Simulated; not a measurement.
# SnH₂+ (doublet): from Hartree-Fock to the top rungs at distance Sn1–H2 = 4.530 Å, def2-SVP, part 2 of 2

Gaussian basis; def2-SVP, core rule «outside noble gas», up to 9 orbitals frozen. Earlier steps stand in the parts before.

**13. CASSCF and MRCISD+Q(relaxed), 5 electrons in 6 orbitals**

Contents of in.yaml:

```yaml
crystal:
  periodic: [false, false, false]
  atoms:
    - {symbol: Sn, position_ang: [0.000000, 0.000000, 0.958200]}
    - {symbol: H, position_ang: [0.000000, 0.000000, -3.571800]}
    - {symbol: H, position_ang: [0.000000, 0.000000, 2.613600]}
basis:
  gaussian: {orbitals: def2-SVP}
total_charge: 1
magnetization: {spin_polarized: false, initial_magnetization: 1}
correlation: {method: fic_mrcisd_q_relaxed, electrons: outside_noble_gas, active_space: {window: {electrons: 5, orbitals: 6}, shells: [{species: H, l: s, shell: 1}, {species: Sn, l: s, shell: 5}, {species: Sn, l: p, shell: 5}]}}
```

Run with:

```sh
> dft run in.yaml --threads 1 --pin off --events-out ev --progress --plain --max-ram 2393MiB
```

Standard output (excerpt; [...] marks lines left out):

```text
Functional definition: HF
  name "HF"
  cite "Fock, Z. Phys. 61, 126 (1930) doi:10.1007/BF01340294"
  parent pbe
[...]
734 factors; integrals over basis functions are off by at most 1.6e-7 eV
[...]
mean field -5827.23685399 eV, -214.1470045413 hartree, gradient 2.9e-6 eV, S^2 0.750000; 0 other end points of the search recorded, 0 dependent functions left out
reference -5827.23685399 eV, -214.1470045413 hartree; 12, 11 occupied and 24, 25 virtual orbitals, 734 factors
state -5828.36686857 eV, -214.1885318110 hartree
contracted CI cycle   1: correlation 0.00000000 eV, 0.0000000000 hartree, residual 6.11e0 eV
contracted CI cycle   2: correlation -0.65791199 eV, -0.0241778196 hartree, residual 1.47e0 eV
contracted CI cycle   3: correlation -0.69908997 eV, -0.0256910825 hartree, residual 5.64e-1 eV
contracted CI cycle   4: correlation -0.70595871 eV, -0.0259435039 hartree, residual 2.54e-1 eV
contracted CI cycle   5: correlation -0.70741698 eV, -0.0259970944 hartree, residual 1.14e-1 eV
contracted CI cycle   6: correlation -0.70768907 eV, -0.0260070937 hartree, residual 4.66e-2 eV
contracted CI cycle   7: correlation -0.70773528 eV, -0.0260087919 hartree, residual 1.80e-2 eV
contracted CI cycle   8: correlation -0.70774212 eV, -0.0260090431 hartree, residual 5.97e-3 eV
contracted CI cycle   9: correlation -0.70774286 eV, -0.0260090704 hartree, residual 2.39e-3 eV
contracted CI cycle  10: correlation -0.70774297 eV, -0.0260090746 hartree, residual 8.63e-4 eV
state -5828.36686857 eV, -214.1885318110 hartree; corrected -5829.08711097 eV, -214.2150002311 hartree
Total energy: -5829.08711097 eV, -214.2150002311 hartree
Checks for a lower state left out: starts, orbital_swaps
```

Run time: 1.2 s. Hardware: 1 thread of Intel Xeon Platinum 8488C, shared host.

From the report: 76 determinants; active occupations 1.98, 1.91, 1.00, 0.04, 0.04, 0.03.

**14. CASSCF and NEVPT2, 5 electrons in 6 orbitals**

Contents of in.yaml:

```yaml
crystal:
  periodic: [false, false, false]
  atoms:
    - {symbol: Sn, position_ang: [0.000000, 0.000000, 0.958200]}
    - {symbol: H, position_ang: [0.000000, 0.000000, -3.571800]}
    - {symbol: H, position_ang: [0.000000, 0.000000, 2.613600]}
basis:
  gaussian: {orbitals: def2-SVP}
total_charge: 1
magnetization: {spin_polarized: false, initial_magnetization: 1}
correlation: {method: sc_nevpt2, electrons: outside_noble_gas, active_space: {window: {electrons: 5, orbitals: 6}, shells: [{species: H, l: s, shell: 1}, {species: Sn, l: s, shell: 5}, {species: Sn, l: p, shell: 5}]}}
```

Launched as before.

Standard output:

```text
Functional definition: HF
  name "HF"
  cite "Fock, Z. Phys. 61, 126 (1930) doi:10.1007/BF01340294"
  parent pbe
  exchange = exact_x
  correlation = 0
734 factors; integrals over basis functions are off by at most 1.6e-7 eV
mean field evaluation 1: about -5826.7265 eV, gradient 8.2e0 eV
mean field evaluation 2: about -5826.7373 eV, gradient 8.3e0 eV
mean field evaluation 4: about -5827.2298 eV, gradient 7.5e-1 eV
mean field evaluation 8: about -5827.2359 eV, gradient 2.7e-1 eV
mean field -5827.23685399 eV, -214.1470045413 hartree, gradient 2.9e-6 eV, S^2 0.750000; 0 other end points of the search recorded, 0 dependent functions left out
reference -5827.23685399 eV, -214.1470045413 hartree; 12, 11 occupied and 24, 25 virtual orbitals, 734 factors
state -5828.36686857 eV, -214.1885318110 hartree
state -5828.36686857 eV, -214.1885318110 hartree; corrected -5828.83885292 eV, -214.2058769160 hartree
Total energy: -5828.83885292 eV, -214.2058769160 hartree
Checks for a lower state left out: starts, orbital_swaps
```

It took 0.72 s on 1 thread of Intel Xeon Platinum 8488C, shared host.

From the report: 76 determinants; active occupations 1.98, 1.91, 1.00, 0.04, 0.04, 0.03.

**15. Full CI**

Contents of in.yaml:

```yaml
crystal:
  periodic: [false, false, false]
  atoms:
    - {symbol: Sn, position_ang: [0.000000, 0.000000, 0.958200]}
    - {symbol: H, position_ang: [0.000000, 0.000000, -3.571800]}
    - {symbol: H, position_ang: [0.000000, 0.000000, 2.613600]}
basis:
  gaussian: {orbitals: def2-SVP}
total_charge: 1
magnetization: {spin_polarized: false, initial_magnetization: 1}
correlation: {method: fci, electrons: outside_noble_gas}
```

Same command.

Standard output (excerpt; [...] marks lines left out):

```text
Functional definition: HF
  name "HF"
  cite "Fock, Z. Phys. 61, 126 (1930) doi:10.1007/BF01340294"
  parent pbe
[...]
734 factors; integrals over basis functions are off by at most 1.6e-7 eV
[...]
mean field -5827.23685399 eV, -214.1470045413 hartree, gradient 2.9e-6 eV, S^2 0.750000; 0 other end points of the search recorded, 0 dependent functions left out
[...]
9 core orbitals not correlated: weight in the atoms' cores, before any rotation towards them, 0.999 or more for the frozen orbitals, at most 0.001 for the correlated occupied ones
reference -5827.23685399 eV, -214.1470045413 hartree; 3, 2 occupied and 24, 25 virtual orbitals, 734 factors
state -5829.07072414 eV, -214.2143980263 hartree
Total energy: -5829.07072414 eV, -214.2143980263 hartree
```

It took 2.8 s on 1 thread of Intel Xeon Platinum 8488C, shared host.

From the report: 263,670 determinants, symmetry A1.

**16. Natural occupations**

Natural occupations of the FCI state about the gap (report; correlated orbitals 1 to 10): 1.959, 1.908, 1.000, 0.038, 0.038, 0.031, 0.006, 0.006, 0.005, 0.004. The count of effectively unpaired electrons, Σ n²(2 − n)², is 1.05; a single determinant of this spin has 1.

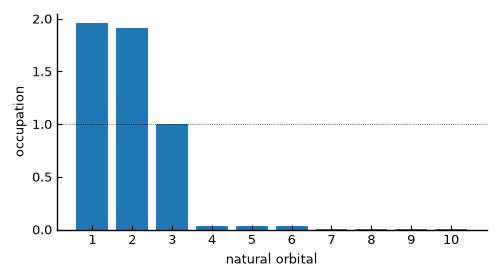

Natural occupations of the FCI state.

**17. The ladder**

The yardstick is full CI for this spin, exact in this basis with these frozen cores. Rows without a time come out of other runs: HF, MP2 and CCSD of CCSD(T), CCSDT of CCSDT(Q), CASSCF and MRCISD of the multireference runs. The times of RCCSD(T), UCCSD(T) include forces.

Differences are taken before rounding.

```
                   method  energy from the lowest RHF (kJ/mol)  from FCI (kJ/mol)    time
                      RHF                                  0.0             +176.9        
                      UHF                                  0.0             +176.9        
                     RMP2                               -125.3              +51.6        
                     UMP2                               -125.3              +51.6        
                    RCCSD                               -174.3               +2.6        
                    UCCSD                               -174.3               +2.6        
                 RCCSD(T)                               -176.2               +0.7   1.3 s
                 UCCSD(T)                               -176.2               +0.7   2.3 s
                  BCCD(T)                               -176.2               +0.7   1.2 s
                   RCCSDT                               -176.9               +0.1        
                   UCCSDT                               -176.9               +0.1        
                RCCSDT(Q)                               -176.9                0.0   2.4 s
                UCCSDT(Q)                               -176.9                0.0     3 s
              CASSCF pair                                -39.9             +137.0        
              NEVPT2 pair                               -131.0              +45.9  0.69 s
              MRCISD pair                               -174.3               +2.7        
            MRCISD+Q pair                               -181.4               -4.4  0.96 s
           CASSCF valence                               -109.0              +67.9        
           NEVPT2 valence                               -154.6              +22.4  0.72 s
           MRCISD valence                               -175.6               +1.4        
         MRCISD+Q valence                               -176.7               +0.3   1.1 s
MRCISD+Q(relaxed) valence                               -178.5               -1.6   1.2 s
                      FCI                               -176.9                  0   2.8 s
```

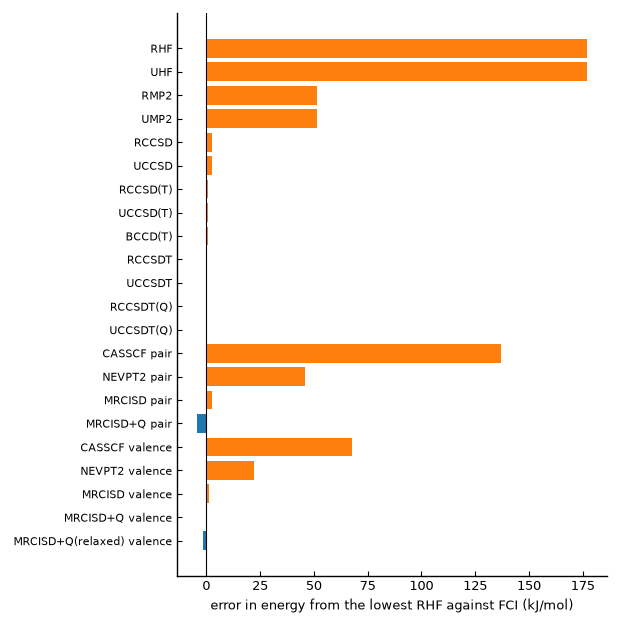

Deviations from FCI, method by method.

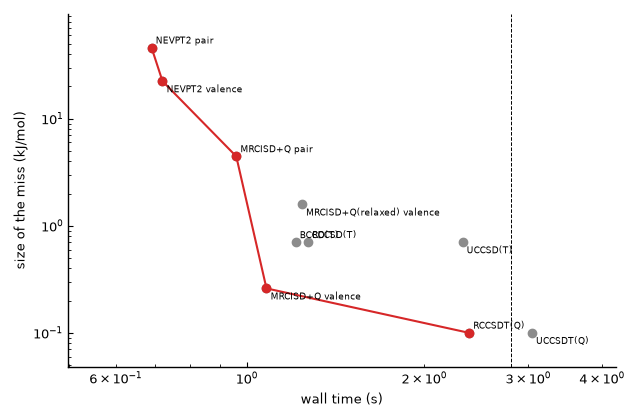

Miss against cost. Red marks the levels that no quicker level drawn beats (of those quicker than the yardstick), and the dashed line is the time of FCI. Misses under 0.1 kJ/mol are drawn at that value. Times are from a shared host.

Not comparable, so not listed: CISD; CISDTQ (they don't share determinant, frozen orbitals or solution with the rows shown, or repeat one).

**18. Outcome**

The summary covers parts 1 to 2.

| quantity | value |
| --- | --- |
| FCI below the RHF energy | -1.8339 eV |
| RMP2 from FCI | +51.6 kJ/mol |
| UMP2 from FCI | +51.6 kJ/mol |
| RCCSD from FCI | +2.6 kJ/mol |
| RCCSD(T) from FCI | +0.7 kJ/mol |
| UCCSD(T) from FCI | +0.7 kJ/mol |
| RCCSDT(Q) from FCI | 0.0 kJ/mol |
| UCCSDT(Q) from FCI | 0.0 kJ/mol |
| NEVPT2 pair from FCI | +45.9 kJ/mol |
| MRCISD+Q pair from FCI | -4.4 kJ/mol |
| NEVPT2 valence from FCI | +22.4 kJ/mol |
| levels within 1 kcal/mol (43 meV) | RCCSD, UCCSD, RCCSD(T), UCCSD(T), BCCD(T), RCCSDT, UCCSDT, RCCSDT(Q), UCCSDT(Q), MRCISD pair, MRCISD valence, MRCISD+Q valence, MRCISD+Q(relaxed) valence |
| T1 diagnostic | 0.009 |
| effectively unpaired electrons | 1.05 |

What this shows: RCCSD(T) misses by +0.7 kJ/mol, 0.4 % of the correlation energy. MRCISD+Q pair, MRCISD+Q(relaxed) valence fall below full CI: the +Q correction isn't variational, and the cores differ from full CI's. One determinant dominates. Of the multireference levels listed MRCISD+Q valence comes nearest in total energy (+0.3 kJ/mol), which doesn't show that its space is the better one. These misses are within one basis, not against nature; the frozen cores of restricted and unrestricted runs differ, which can shift their rows.

For cost: RCCSDT(Q) gets within 0.0 kJ/mol in 2.4 s, where FCI took 2.8 s; the quickest level in the cost chart, NEVPT2 pair, takes 0.69 s and misses by 45.9 kJ/mol.
